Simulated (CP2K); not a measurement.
System: Ta, space group Im-3m (No. 229).

Starting cell:
```yaml
crystal:
  lattice:
    - [2.86010, 0.00000, 0.00000]
    - [-0.95337, 2.69653, 0.00000]
    - [-0.95337, -1.34826, 2.33526]
  atoms:
    - { symbol: Ta, position: [0.00000, 0.00000, 0.00000] }
```

Calculation (CP2K 2026.2): DFT in Gaussian orbitals with a plane-wave density, no spin polarisation; energies at scaled volumes of the given cell, shape and fractions fixed, counted from the fit's minimum, third-order Birch-Murnaghan fit. Level: PBEsol.

```json
{"setting": "k mesh", "value": "11×11×11"}
{"setting": "occupations", "value": "Fermi–Dirac"}
{"setting": "smearing width", "value": "0.05 eV"}
{"setting": "potentials", "value": "GTH PBE with UZH TZVP basis"}
{"setting": "density cutoff", "value": "6123 eV"}
{"setting": "program settings", "value": "ngrids 5, basis sets Ta TZVP-MOLOPT-PBE-GTH-q13, cutoff ry 450 Ry, rel cutoff ry 60 Ry"}
```

Describe the result: the energy and pressure against volume. The volume takes the values 16.93, 17.29, 17.65, 18.01, 18.37, 18.73, 19.09 Å³/atom.

A third-order Birch–Murnaghan fit gives V0 = 17.66 Å³/atom, B0 = 212 GPa and B′ = 4.5. The energy is 21.43 meV/atom at volume 16.93 Å³/atom and 66.58 meV/atom at 19.09 Å³/atom; the lowest computed point is at volume 17.65 Å³/atom (0.00 meV/atom). The pressure falls from 9.80 GPa at volume 16.93 Å³/atom to −13.90 GPa at 19.09 Å³/atom, and changes sign near 17.66 Å³/atom.

| volume (Å³/atom) | energy (meV/atom) | pressure (GPa) |
| --- | --- | --- |
| 16.93 | 21.43 | 9.80 |
| 17.29 | 5.26 | 4.68 |
| 17.65 | 0.00 | 0.09 |
| 18.01 | 4.48 | −4.00 |
| 18.37 | 17.65 | −7.65 |
| 18.73 | 38.60 | −10.94 |
| 19.09 | 66.58 | −13.90 |

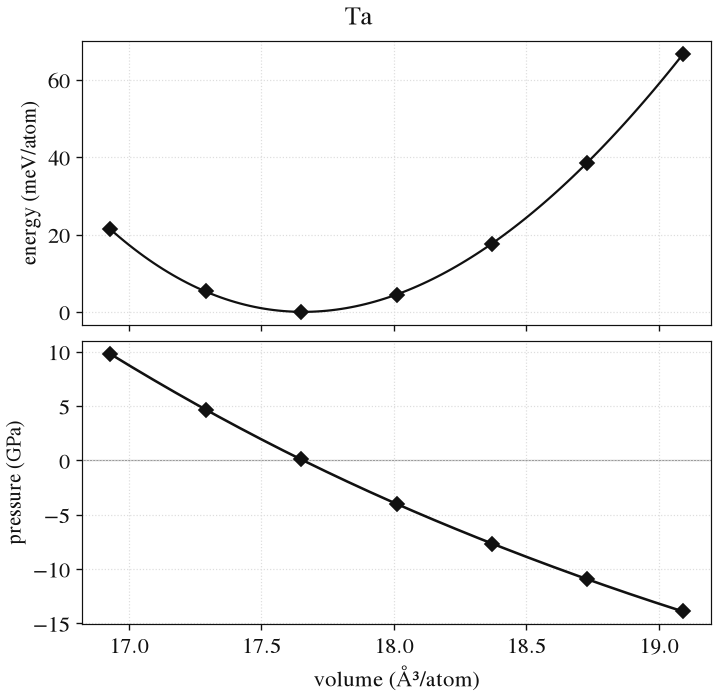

The PBEsol equation of state behind this needed 9.8 min on one thread of Arm Neoverse V2. The host was shared with other jobs, which can slow a run.
